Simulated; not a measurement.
# The La-Bi system: small convex hull, by script

The task is a small convex hull, for the La-Bi system.

The COD entry's cell or inner coordinates are ideal or old and differ from later refinements, so a difference from it is no clean test against experiment.

Computed with the Python package of the program. Level of theory: DFT PBEsol, plane waves, PAW.

**Measured values to compare with.**

“Asymmetric mass acquisition in LaBi - a new topological semimetal candidate”, 2016, arxiv:1604.08945 quotes, for a bulk crystal of LaBi: lattice constant a 6.5799 Å.

How close the calculation comes is told below.

## 1. The system

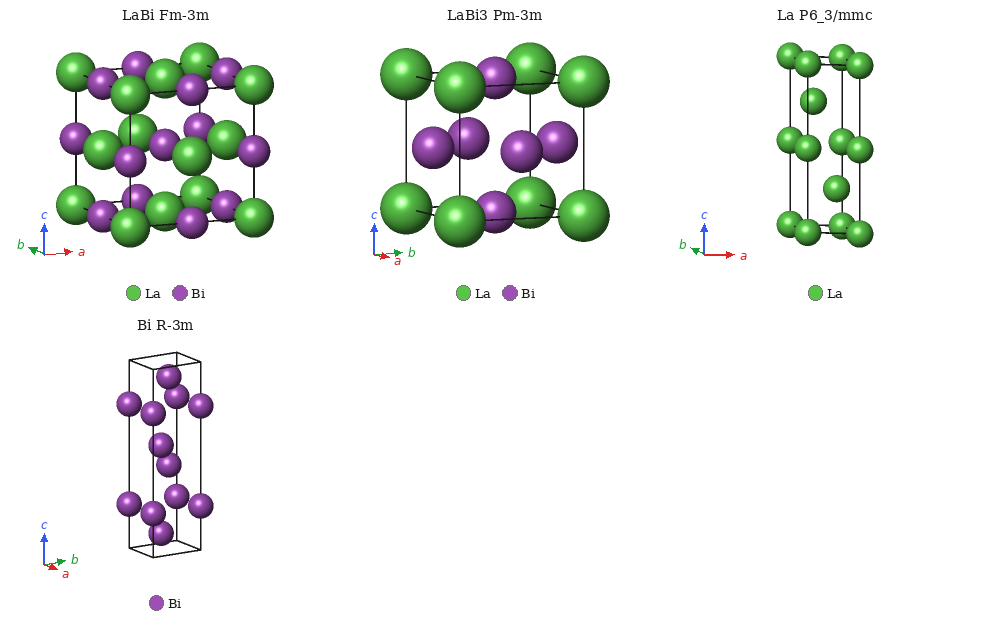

The starting structures, one conventional cell each, each at its own scale.

No structure file is read: the coordinates are typed or built in the script.

## 2. The code

labi_hull.py

```python
"""Convex hull of a few La-Bi phases, after relaxing cells and atoms."""

from collections import Counter
import warnings

import dft as az
import matplotlib.pyplot as plt
import numpy as np
import pandas as pd

PHASES = {
    "LaBi Fm-3m": (
        [[0.0, 3.2825, 3.2825], [3.2825, 0.0, 3.2825], [3.2825, 3.2825, 0.0]],
        [
            ("La", [0.0, 0.0, 0.0]),
            ("Bi", [0.5, 0.5, 0.5]),
        ],
    ),
    "LaBi3 Pm-3m": (
        [[5.011757, 0.0, 0.0], [0.0, 5.011757, 0.0], [0.0, 0.0, 5.011757]],
        [
            ("La", [0.0, 0.0, 0.0]),
            ("Bi", [0.5, 0.0, 0.5]),
            ("Bi", [0.0, 0.5, 0.5]),
            ("Bi", [0.5, 0.5, 0.0]),
        ],
    ),
    "La": (
        [[3.77, 0.0, 0.0], [-1.885, 3.264916, 0.0], [0.0, 0.0, 12.159]],
        [
            ("La", [0.0, 0.0, 0.0]),
            ("La", [0.0, 0.0, 0.5]),
            ("La", [1 / 3, 2 / 3, 0.75]),
            ("La", [2 / 3, 1 / 3, 0.25]),
        ],
    ),
    "Bi": (
        [[2.2675, 1.309142, 3.938], [-2.2675, 1.309142, 3.938], [0.0, -2.618283, 3.938]],
        [
            ("Bi", [0.234, 0.234, 0.234]),
            ("Bi", [0.766, 0.766, 0.766]),
        ],
    ),
}


def build(vectors, sites):
    crystal = az.Crystal(lattice=az.Lattice.of(vectors))
    for symbol, position in sites:
        crystal = crystal.atom(symbol, position)
    return crystal


def run_phase(name, crystal):
    calc = (
        crystal.calculation()
        .functional("PBEsol")
        .basis(470)  # cutoff of the orbital basis
        .kpoints(spacing=0.3)  # sampling of the Brillouin zone
        .occupations("fermi_dirac", width=0.05)  # smearing steadies the SCF of a metal
    )
    calc = calc.relax(force_tolerance=0.03, cell=True)
    return calc.run(threads=1)


def counts(outcome):
    return Counter(site.symbol for site in outcome.lattice.sites)

def formation_energy(outcome, mu):
    n = counts(outcome)
    return (outcome.report["energy_sigma0_ev"] - sum(k * mu[element] for element, k in n.items())) / sum(n.values())

warnings.simplefilter("ignore")

phases = {name: build(*cell) for name, cell in PHASES.items()}

done = {}
for name, crystal in phases.items():
    done[name] = run_phase(name, crystal)
    print(f"{name}: {done[name].report['energy_sigma0_ev']:.4f} eV, {len(done[name].lattice.sites)} atoms")

# chemical potentials of the elements at zero temperature
references = {"La": "La", "Bi": "Bi"}
mu = {element: done[name].report["energy_sigma0_ev"] / len(done[name].lattice.sites) for element, name in references.items()}
points = sorted((counts(o)["Bi"] / len(o.lattice.sites), formation_energy(o, mu), name) for name, o in done.items())

# lower hull by a monotone chain
hull = []
for x, e, _ in points:
    while len(hull) > 1 and (hull[-1][0] - hull[-2][0]) * (e - hull[-2][1]) - (hull[-1][1] - hull[-2][1]) * (x - hull[-2][0]) <= 0:
        hull.pop()
    hull.append((x, e))
rows = [(name, x, e, e - np.interp(x, *zip(*hull))) for x, e, name in points]
print(pd.DataFrame(rows, columns=["phase", "x(Bi)", "E_form (eV/atom)", "above hull (eV/atom)"]).round(4).to_string(index=False))
print("on the hull of these phases:", ", ".join(row[0] for row in rows if row[3] < 1e-6))
stable = [row for row in rows if row[3] < 1e-6]
plt.figure(figsize=(4.5, 3.2))
plt.plot([row[1] for row in stable], [row[2] for row in stable], "k-o")
plt.plot([row[1] for row in rows], [row[2] for row in rows], "r.")
plt.xlabel("fraction of Bi")
plt.ylabel("formation energy (eV/atom)")
plt.tight_layout()
plt.savefig("hull.png", dpi=100)
```

## 3. Launch

Command:

```console
python labi_hull.py
```

The log of the run:

```text
LaBi Fm-3m: -18405.3949 eV, 2 atoms
LaBi3 Pm-3m: -42889.7292 eV, 4 atoms
La: -24645.1548 eV, 4 atoms
Bi: -24484.0240 eV, 2 atoms
      phase  x(Bi)  E_form (eV/atom)  above hull (eV/atom)
         La   0.00            0.0000                   0.0
 LaBi Fm-3m   0.50           -1.0471                   0.0
LaBi3 Pm-3m   0.75           -0.6011                   0.0
         Bi   1.00            0.0000                   0.0
on the hull of these phases: La, LaBi Fm-3m, LaBi3 Pm-3m, Bi
```

Wall time 66 s (1 thread of Arm Neoverse V1, shared host); peak memory 0.59 GiB.

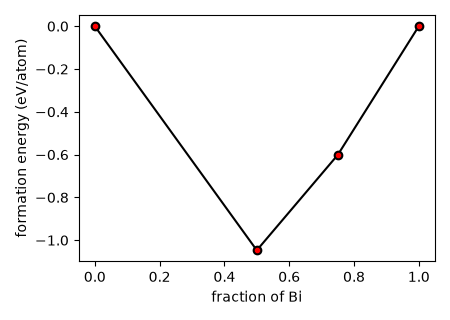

hull.png, as the script drew it.

## 4. Run by run

The 4 runs, in the order started:

```
run           system  space group at the end  energy (eV/atom)  from the elements (meV/atom)  final volume (Å³/atom)  SCF cycles in all  CPU time (s)
  1   LaBi (2 atoms)                   Fm-3m        -9202.6974                       -1047.1                   35.28                 20           8.1
  2  LaBi3 (4 atoms)                   Pm-3m       -10722.4323                        -601.1                   30.11                 29            18
  3     La (4 atoms)                P6_3/mmc        -6161.2887                           0.0                   34.02                 25            25
  4     Bi (2 atoms)                    R-3m       -12242.0120                           0.0                   34.74                 26            11
```

Energies are extrapolated to zero smearing width, as in the script. Totals carry meaning only in balanced differences at one level of theory.

## 5. The relaxation of run 1, step by step

Step by step:

```csv
step,E - E(step 1) (eV/cell),largest force component (eV/Å),pressure (GPa),volume (Å³)
1,0.0000,0.0000,-0.14,70.74
2,-0.0001,0.0000,0.08,70.44
3,-0.0001,0.0000,0.00,70.55
4,-0.0001,0.0000,0.00,70.55
```

Step 1 is the start. Step 4 repeats the geometry before it on a plane-wave basis chosen anew for that cell, so its energy need not be comparable with the rows above.

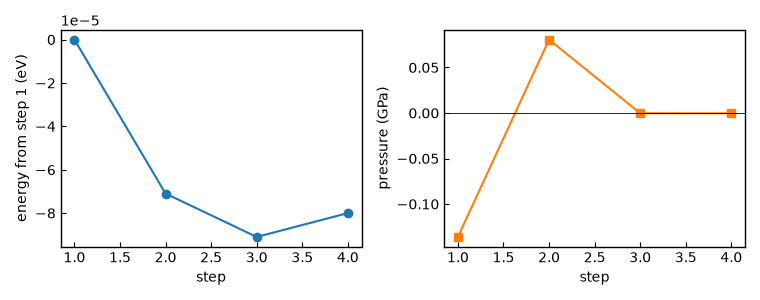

Energy and pressure along the relaxation.

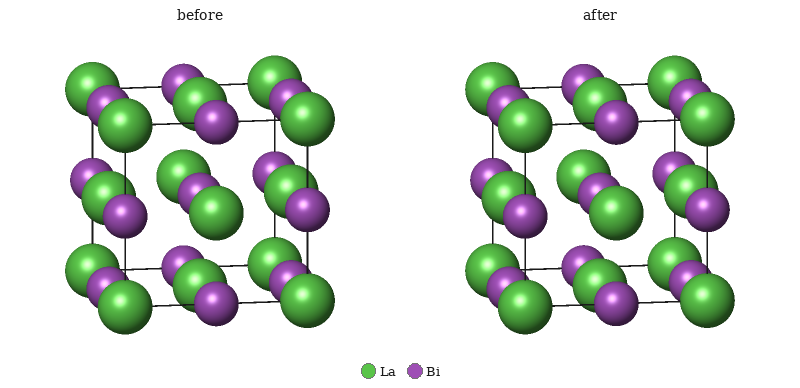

Before and after, at one scale. The change is too small to see at this scale.

Lengths and angles in the start's conventional setting:

|  | before | after | change |
| --- | --- | --- | --- |
| a (Å) | 6.565 | 6.559 | -0.1 % |
| b (Å) | 6.565 | 6.559 | -0.1 % |
| c (Å) | 6.565 | 6.559 | -0.1 % |
| volume (Å³/atom) | 35.37 | 35.28 | -0.3 % |
| shortest distance (Å) | 3.283 | 3.280 | -0.1 % |
| space group (0.01 Å) | Fm-3m | Fm-3m | same |

Forces and stress were held to the start's 48 operations: a distortion of lower symmetry was not tested.

## 6. The relaxation of run 2, step by step

Step by step:

| step | E - E(step 1) (eV/cell) | largest force component (eV/Å) | pressure (GPa) | volume (Å³) |
| --- | --- | --- | --- | --- |
| 1 | 0.0000 | 0.0000 | -2.39 | 125.88 |
| 2 | -0.0331 | 0.0000 | 1.30 | 117.94 |
| 3 | -0.0427 | 0.0000 | -0.09 | 120.62 |
| 4 | -0.0428 | 0.0000 | 0.00 | 120.44 |
| 5 | -0.0424 | 0.0000 | -0.01 | 120.44 |

Step 1 is the start. Step 5 repeats the geometry before it on a plane-wave basis chosen anew for that cell, so its energy need not be comparable with the rows above.

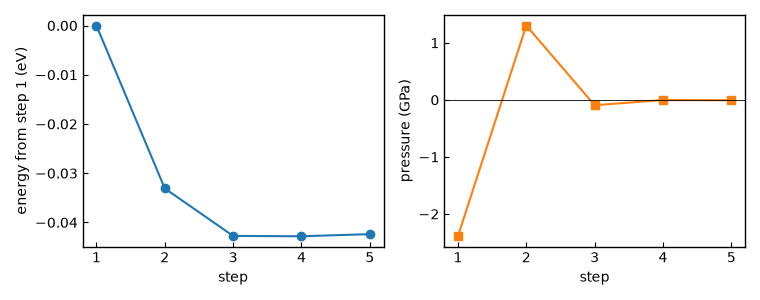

Energy and pressure along the relaxation.

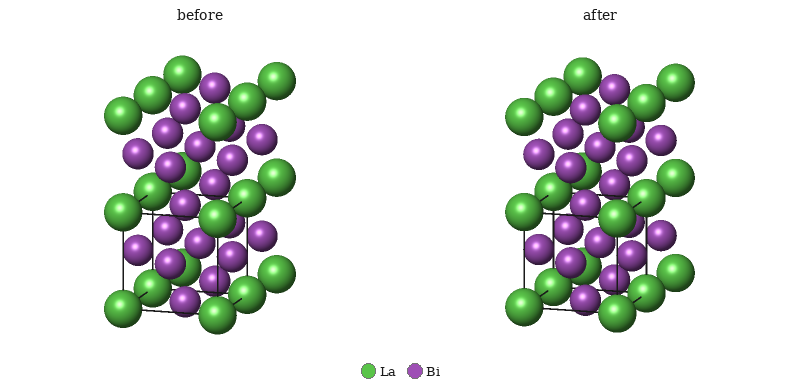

Before and after, at one scale. The change is too small to see at this scale.

|  | before | after | change |
| --- | --- | --- | --- |
| a (Å) | 5.012 | 4.938 | -1.5 % |
| b (Å) | 5.012 | 4.938 | -1.5 % |
| c (Å) | 5.012 | 4.938 | -1.5 % |
| volume (Å³/atom) | 31.47 | 30.11 | -4.3 % |
| shortest distance (Å) | 3.544 | 3.492 | -1.5 % |
| space group (0.01 Å) | Pm-3m | Pm-3m | same |

Forces and stress were held to the start's 48 operations: a distortion of lower symmetry was not tested.

## 7. Results

```
                                 quantity                            value
              on the hull of these phases  La, LaBi Fm-3m, LaBi3 Pm-3m, Bi
                            runs compared                                4
 energy of LaBi (run 1) from the elements                   -1047 meV/atom
energy of LaBi3 (run 2) from the elements                    -601 meV/atom
```

In words: Among these few phases the hull runs through La, LaBi Fm-3m, LaBi3 Pm-3m, Bi; other phases, not tried, may lie lower. LaBi lies 1047 meV/atom below its elements, the most of the cells tried. Against the measured lattice constant a of LaBi, 6.5799 Å (quoted in “Asymmetric mass acquisition in LaBi - a new topological semimetal candidate”, 2016, arxiv:1604.08945), the calculated 6.559 Å is off by -0.3 %. That is the cell relaxed with PBEsol, without thermal expansion or zero-point motion. In run 1, the volume shrank by 0.3 % over 2 moves, and the space group stayed Fm-3m. In run 2, over 3 moves the cell shrank by 4.3 % in volume, and the space group stayed Pm-3m. For the metals among these cells the mesh is coarse, so their volumes and pressures are rough. Of the deposited cell: the entry's cell lengths or inner coordinates differ somewhat from later room-temperature determinations. Spin-orbit coupling, which matters for elements this heavy, is left out. Differences under about 40 meV an atom lie within the error of mesh and functional, so such verdicts may flip; only the cells listed enter the hull.
